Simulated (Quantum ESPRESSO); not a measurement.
# Magnetic state of CrSiTe3 from several starts, part 2 of 2

A self-consistent run ends on one state, which hangs on the start. Several orders of CrSiTe3 are started in Quantum ESPRESSO and their energies compared.

Quantum ESPRESSO 7.5; PBE with U = 3.5 eV on Cr d (ortho-atomic projectors); plane waves with GBRV 1.5 PBE potentials, no spin-orbit coupling.

So far, absolute magnetization (μB): step 2 (run 1 (ferro ++)) 9.51.

### Step 3. Run 2 (antiferro +−)

Contents of pw.in:

```
&CONTROL
  calculation = 'scf'
  prefix = 'pwscf'
  outdir = './tmp'
  pseudo_dir = './pseudo'
  disk_io = 'nowf'
/
&SYSTEM
  ibrav = 0
  celldm(1) = 8
  nat = 10
  ntyp = 4
  ecutwfc = 40
  ecutrho = 280
  nbnd = 49
  occupations = 'smearing'
  smearing = 'fd'
  degauss = 0.00367493
  nspin = 2
  starting_magnetization(1) = 0.2143
  starting_magnetization(2) = -0.2143
  starting_magnetization(3) = 0
  starting_magnetization(4) = 0
/
&ELECTRONS
  conv_thr = 2d-08
  electron_maxstep = 150
  mixing_beta = 0.3
/
ATOMIC_SPECIES
Cr1    51.9961 cr_pbe_v1.5.uspp.F.UPF
Cr2    51.9961 cr_pbe_v1.5.uspp.F.UPF
Si     28.0850 si_pbe_v1.uspp.F.UPF
Te    127.6000 te_pbe_v1.uspp.F.UPF
CELL_PARAMETERS alat
   0.8067385939986    0.4657707444155    1.7143779670744
  -0.8067385939986    0.4657707444155    1.7143779670744
   0.0000000000000   -0.9315414888310    1.7143779670744
ATOMIC_POSITIONS crystal
Cr1     0.6661873000    0.6661873000    0.6661873000
Cr2     0.3338127000    0.3338127000    0.3338127000
Si      0.0522024200    0.0522024200    0.0522024200
Si      0.9477975800    0.9477975800    0.9477975800
Te      0.7211835100    0.0776504400    0.4397477900
Te      0.4397477900    0.7211835100    0.0776504400
Te      0.0776504400    0.4397477900    0.7211835100
Te      0.9223495600    0.5602522100    0.2788164900
Te      0.5602522100    0.2788164900    0.9223495600
Te      0.2788164900    0.9223495600    0.5602522100
K_POINTS automatic
4 4 4 0 0 0
HUBBARD {ortho-atomic}
U Cr1-3d 3.5000
U Cr2-3d 3.5000
```

Run with:

```bash
OMP_NUM_THREADS=1 mpirun -n 4 pw.x -nk 4 -in pw.in > pw.out
```

The program printed:

```text
[banner, memory and clock lines left out]
Program PWSCF v.7.5 starts

     Message from routine setup:
     using ibrav=0 with symmetry is DISCOURAGED, use correct ibrav instead

     bravais-lattice index     =            0
     lattice parameter (alat)  =       8.0000  a.u.
     unit-cell volume          =    1978.9409 (a.u.)^3
     number of atoms/cell      =           10
     number of atomic types    =            4
     number of electrons       =        72.00
     number of Kohn-Sham states=           49
     kinetic-energy cutoff     =      40.0000  Ry
     charge density cutoff     =     280.0000  Ry
     scf convergence threshold =      2.0E-08
     mixing beta               =       0.3000
     number of iterations used =            8  plain     mixing
     Exchange-correlation= SLA  PW   PBE  PBE
                           (   1   4   3   4   0   0   0)
     Hubbard projectors: ortho-atomic
     Hubbard parameters of DFT+U (Dudarev formulation) in eV:
     U(Cr1-3d) =  3.5000
     U(Cr2-3d) =  3.5000

     Internal variables: lda_plus_u =T, lda_plus_u_kind = 0

     Internal variables: orbital_resolved =F, hub_pot_fix =F, apply_U = F

     celldm(1)=   8.000000  celldm(2)=   0.000000  celldm(3)=   0.000000
     celldm(4)=   0.000000  celldm(5)=   0.000000  celldm(6)=   0.000000

     crystal axes: (cart. coord. in units of alat)
               a(1) = (   0.806739   0.465771   1.714378 )
               a(2) = (  -0.806739   0.465771   1.714378 )
               a(3) = (   0.000000  -0.931541   1.714378 )

     reciprocal axes: (cart. coord. in units 2 pi/alat)
               b(1) = (  0.619779  0.357830  0.194434 )
               b(2) = ( -0.619779  0.357830  0.194434 )
               b(3) = ( -0.000000 -0.715660  0.194434 )

     PseudoPot. # 1 for Cr read from file:
     cr_pbe_v1.5.uspp.F.UPF
     Pseudo is Ultrasoft + core correction, Zval = 14.0

     PseudoPot. # 2 for Cr read from file:
     cr_pbe_v1.5.uspp.F.UPF
     Pseudo is Ultrasoft + core correction, Zval = 14.0

     PseudoPot. # 3 for Si read from file:
     si_pbe_v1.uspp.F.UPF
     Pseudo is Ultrasoft + core correction, Zval =  4.0

     PseudoPot. # 4 for Te read from file:
     te_pbe_v1.uspp.F.UPF
     Pseudo is Ultrasoft + core correction, Zval =  6.0

     atomic species   valence    mass     pseudopotential
     Cr1              14.00    51.99610     Cr( 1.00)
     Cr2              14.00    51.99610     Cr( 1.00)
     Si                4.00    28.08500     Si( 1.00)
     Te                6.00   127.60000     Te( 1.00)

     Starting magnetic structure
     atomic species   magnetization
     Cr1             0.214
     Cr2            -0.214
     Si              0.000
     Te              0.000

      3 Sym. Ops. (no inversion) found

   Cartesian axes

     site n.     atom                  positions (alat units)
         1        Cr1    tau(   1) = (  -0.0000000  -0.0000000   3.4262905  )
         2        Cr2    tau(   2) = (   0.0000000  -0.0000000   1.7168434  )
         3        Si     tau(   3) = (  -0.0000000   0.0000000   0.2684840  )
         4        Si     tau(   4) = (  -0.0000000  -0.0000000   4.8746499  )
         5        Te     tau(   5) = (   0.5191630  -0.0375698   2.1233972  )
         6        Te     tau(   6) = (  -0.2270451   0.4683932   2.1233972  )
         7        Te     tau(   7) = (  -0.2921179  -0.4308234   2.1233972  )
         8        Te     tau(   8) = (   0.2921179   0.4308234   3.0197367  )
         9        Te     tau(   9) = (   0.2270451  -0.4683932   3.0197367  )
        10        Te     tau(  10) = (  -0.5191630   0.0375698   3.0197367  )

     number of k points=    14  Fermi-Dirac smearing, width (Ry)=  0.0037
                       cart. coord. in units 2pi/alat
        k(    1) = (   0.0000000   0.0000000   0.0000000), wk =   0.0156250
        k(    2) = (  -0.0000000  -0.1789149   0.0486085), wk =   0.0937500
        k(    3) = (   0.0000000   0.3578298  -0.0972170), wk =   0.0468750
        k(    4) = (  -0.1549449  -0.0894575   0.0972170), wk =   0.0937500
        k(    5) = (  -0.1549449   0.4472873  -0.0486085), wk =   0.0937500
        [... 9 further k-points ...]

     Dense  grid:   156649 G-vectors     FFT dimensions: (  90,  90,  90)

     Smooth grid:    67585 G-vectors     FFT dimensions: (  64,  64,  64)

     Generating pointlists ...
     new r_m :   0.2722 (alat units)  2.1774 (a.u.) for type    1
     new r_m :   0.2722 (alat units)  2.1774 (a.u.) for type    2
     new r_m :   0.2215 (alat units)  1.7720 (a.u.) for type    3
     new r_m :   0.2461 (alat units)  1.9684 (a.u.) for type    4

     Initial potential from superposition of free atoms

     starting charge      69.9973, renormalised to      72.0000

     negative rho (up, down):  8.683E-04 8.683E-04

     STARTING HUBBARD OCCUPATIONS:

     =================== HUBBARD OCCUPATIONS ===================
     ------------------------ ATOM    1 ------------------------
     Tr[ns(  1)] (up, down, total) =   3.40000  0.00000  3.40000
     Atomic magnetic moment for atom   1 =   3.40000
     [... lines left out ...]
     ------------------------ ATOM    2 ------------------------
     Tr[ns(  2)] (up, down, total) =   0.00000  3.40000  3.40000
     Atomic magnetic moment for atom   2 =  -3.40000
     [... lines left out ...]
     Number of occupied Hubbard levels =    6.8000

     Atomic wfc used for Hubbard projectors are orthogonalized

     Starting wfcs are   52 randomized atomic wfcs

     Self-consistent Calculation

     iteration #  1     ecut=    40.00 Ry     beta= 0.30
     Davidson diagonalization with overlap
     ethr =  1.00E-02,  avg # of iterations =  3.1

     =================== HUBBARD OCCUPATIONS ===================
     ------------------------ ATOM    1 ------------------------
     Tr[ns(  1)] (up, down, total) =   4.42340  0.55894  4.98235
     Atomic magnetic moment for atom   1 =   3.86446
     [... lines left out ...]
     ------------------------ ATOM    2 ------------------------
     Tr[ns(  2)] (up, down, total) =   0.55890  4.42328  4.98218
     Atomic magnetic moment for atom   2 =  -3.86438
     [... lines left out ...]
     Number of occupied Hubbard levels =    9.9645

     negative rho (up, down):  8.210E-04 8.212E-04

     total energy              =    -528.71866678 Ry
     estimated scf accuracy    <       1.23597630 Ry

     total magnetization       =    -0.00 Bohr mag/cell
     absolute magnetization    =     8.70 Bohr mag/cell

     iteration #  2     ecut=    40.00 Ry     beta= 0.30
     Davidson diagonalization with overlap
     ethr =  1.72E-03,  avg # of iterations =  4.1

     negative rho (up, down):  1.320E-03 1.321E-03

     total energy              =    -528.90410935 Ry
     estimated scf accuracy    <       1.07674899 Ry

     total magnetization       =    -0.00 Bohr mag/cell
     absolute magnetization    =     7.41 Bohr mag/cell

     [... further iterations left out ...]

     iteration # 14     ecut=    40.00 Ry     beta= 0.30
     Davidson diagonalization with overlap
     ethr =  9.55E-11,  avg # of iterations =  4.0

     negative rho (up, down):  5.327E-03 5.327E-03

     total energy              =    -529.04622186 Ry
     estimated scf accuracy    <       0.00000004 Ry

     total magnetization       =    -0.00 Bohr mag/cell
     absolute magnetization    =     8.83 Bohr mag/cell

     iteration # 15     ecut=    40.00 Ry     beta= 0.30
     Davidson diagonalization with overlap
     ethr =  6.03E-11,  avg # of iterations =  3.0

     negative rho (up, down):  5.327E-03 5.327E-03

     Magnetic moment per site  (integrated on atomic sphere of radius R)
     atom   1 (R=0.272)  charge= 12.5369  magn=  3.5121
     atom   2 (R=0.272)  charge= 12.5368  magn= -3.5121
     atom   3 (R=0.221)  charge=  1.6193  magn=  0.0001
     atom   4 (R=0.221)  charge=  1.6193  magn= -0.0001
     atom   5 (R=0.246)  charge=  2.6808  magn= -0.0010
     atom   6 (R=0.246)  charge=  2.6808  magn= -0.0010
     atom   7 (R=0.246)  charge=  2.6808  magn= -0.0010
     atom   8 (R=0.246)  charge=  2.6808  magn=  0.0010
     atom   9 (R=0.246)  charge=  2.6808  magn=  0.0010
     atom  10 (R=0.246)  charge=  2.6808  magn=  0.0010

     End of self-consistent calculation

     =================== HUBBARD OCCUPATIONS ===================
     ------------------------ ATOM    1 ------------------------
     Tr[ns(  1)] (up, down, total) =   4.14064  0.35258  4.49322
     Atomic magnetic moment for atom   1 =   3.78806
     [... lines left out ...]
     ------------------------ ATOM    2 ------------------------
     Tr[ns(  2)] (up, down, total) =   0.35257  4.14062  4.49319
     Atomic magnetic moment for atom   2 =  -3.78805
     [... lines left out ...]
     Number of occupied Hubbard levels =    8.9864

     [... lines left out ...]
     the Fermi energy is     6.1066 ev

!    total energy              =    -529.04622194 Ry
     estimated scf accuracy    <          7.5E-09 Ry
     smearing contrib. (-TS)   =      -0.00001583 Ry
     internal energy E=F+TS    =    -529.04620611 Ry

     The total energy is F=E-TS. E is the sum of the following terms:
     one-electron contribution =    -347.94257003 Ry
     hartree contribution      =     197.41367093 Ry
     xc contribution           =    -140.53912194 Ry
     ewald contribution        =    -238.19940137 Ry
     Hubbard energy            =       0.22121629 Ry

     total magnetization       =     0.00 Bohr mag/cell
     absolute magnetization    =     8.83 Bohr mag/cell

     convergence has been achieved in  15 iterations
```

The job ended after 1.8 min (4 MPI ranks of Intel Xeon 6975P-C (Granite Rapids), shared host; peak memory 1.6 GiB; 7 min of CPU time).

Spin moment in the atom's sphere by atom:

```csv
atom,spin moment in the atom's sphere (μB)
Cr1,3.51
Cr2,-3.51
Si3,0.00
Si4,0.00
Te5,0.00
Te6,0.00
Te7,0.00
Te8,0.00
Te9,0.00
Te10,0.00
```

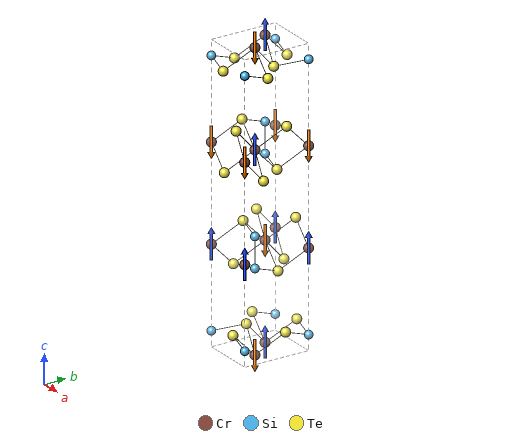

Spin moment in the atom's sphere as arrows, the longest 3.51 μB. Up and down stand for the sign. Arrows give size and sign along the axis of quantisation, drawn up and down the page. The two directions have two colours. Bonds to atoms that aren't drawn are left out. Some periodic images of atoms are drawn too.

Read from the output:

| Quantity | Value |
| --- | --- |
| smearing term TS | 2.15e-4 eV |
| magnetization | 0 μB |
| absolute magnetization | 8.827 μB |
| final state | antiferromagnetic |

### Step 4. Run 3 (no spin polarisation)

pw.in: that of step 3 with these lines changed.

```diff
@@ -11,3 +11,3 @@
   nat = 10
-  ntyp = 4
+  ntyp = 3
   ecutwfc = 40
@@ -18,7 +18,2 @@
   degauss = 0.00367493
-  nspin = 2
-  starting_magnetization(1) = 0.2143
-  starting_magnetization(2) = -0.2143
-  starting_magnetization(3) = 0
-  starting_magnetization(4) = 0
 /
@@ -30,4 +25,3 @@
 ATOMIC_SPECIES
-Cr1    51.9961 cr_pbe_v1.5.uspp.F.UPF
-Cr2    51.9961 cr_pbe_v1.5.uspp.F.UPF
+Cr     51.9961 cr_pbe_v1.5.uspp.F.UPF
 Si     28.0850 si_pbe_v1.uspp.F.UPF
@@ -39,4 +33,4 @@
 ATOMIC_POSITIONS crystal
-Cr1     0.6661873000    0.6661873000    0.6661873000
-Cr2     0.3338127000    0.3338127000    0.3338127000
+Cr      0.6661873000    0.6661873000    0.6661873000
+Cr      0.3338127000    0.3338127000    0.3338127000
 Si      0.0522024200    0.0522024200    0.0522024200
@@ -52,3 +46,2 @@
 HUBBARD {ortho-atomic}
-U Cr1-3d 3.5000
-U Cr2-3d 3.5000
+U Cr-3d 3.5000
```

The program printed:

```text
     [... lines left out ...]
Program PWSCF v.7.5 starts
     [... lines left out ...]
     number of atoms/cell      =           10
     [... lines left out ...]
     number of electrons       =        72.00
     number of Kohn-Sham states=           49
     kinetic-energy cutoff     =      40.0000  Ry
     charge density cutoff     =     280.0000  Ry
     scf convergence threshold =      2.0E-08
     [... lines left out ...]
      6 Sym. Ops., with inversion, found
     [... lines left out ...]
     number of k points=    14  Fermi-Dirac smearing, width (Ry)=  0.0037
     [... lines left out ...]
     iteration # 15     ecut=    40.00 Ry     beta= 0.30
     [... lines left out ...]
     Tr[ns(  1)] =   4.60042
     [... lines left out ...]
     Tr[ns(  2)] =   4.60042
     [... lines left out ...]
     the Fermi energy is     5.6420 ev
!    total energy              =    -528.59828536 Ry
     estimated scf accuracy    <          7.2E-09 Ry
     smearing contrib. (-TS)   =      -0.00180107 Ry
     [... lines left out ...]
     convergence has been achieved in  15 iterations
```

Wall time 54 s (4 MPI ranks); peak memory 1.2 GiB; 3.6 min of CPU time.

Numbers from this step:

```
smearing term TS : 0.02450 eV
final state      : non-magnetic (no spin polarisation)
```

### Step 5. Energies of the orders

An order is kept where moments of 0.15 μB or more survive with the typed signs; meshes match where a doubled cell samples the same k points as the first cell.

Orders:

```csv
start,final state,typed order kept,energy over the lowest (meV a seeded atom),largest site moment (μB),net moment (μB a cell of the first run),mesh matched,CPU time (s)
ferro ++,ferromagnetic,yes,0,3.544,6,yes,361.9
antiferro +-,antiferromagnetic,yes,46.41,3.512,0,yes,419.9
no spin polarisation,non-magnetic,-,3094,0,0,yes,214
```

### Step 6. Occupations of the corrected shells in the lowest state

Occupations of the Hubbard shells:

```csv
block,type,shell,spin,electrons,occupation numbers
1,Cr,3d,up,4.152,0.617 0.617 0.971 0.971 0.977
1,Cr,3d,down,0.3446,0.018 0.018 0.024 0.142 0.142
2,Cr,3d,up,4.152,0.617 0.617 0.971 0.971 0.977
2,Cr,3d,down,0.3446,0.018 0.018 0.024 0.142 0.142
```

### Step 7. What came out

```
lowest state found                       : ferromagnetic (from ferro ++)
largest site moment                      : 3.54 μB
next state with moments                  : antiferromagnetic, 46.4 meV a seeded atom higher
state without moments (under the same U) : 3094 meV a seeded atom higher
```

What this shows: Under a U the spinless run pays the Hubbard penalty of a partly filled shell, so its energy overstates what forming the moments gains. Only these 3 starts were compared; other wavevectors, canted and longer-period orders were not.

[Logs and program files are shortened in this print: banners, set-up blocks, solver, clock and traceback lines can be left out without a mark of their own.]

[Logs are printed without paths, hosts, clocks, repeated set-up lines and the standing remarks that a program may print on its own settings, such as how far it seeks lower states.]

[Hosts, paths, dates, database ids (printed as entryN), source tags and the programs' standing remarks are cut or masked in the printed files.]

[Where a cell is said to come from a database of computed structures, the database is the Materials Project.]
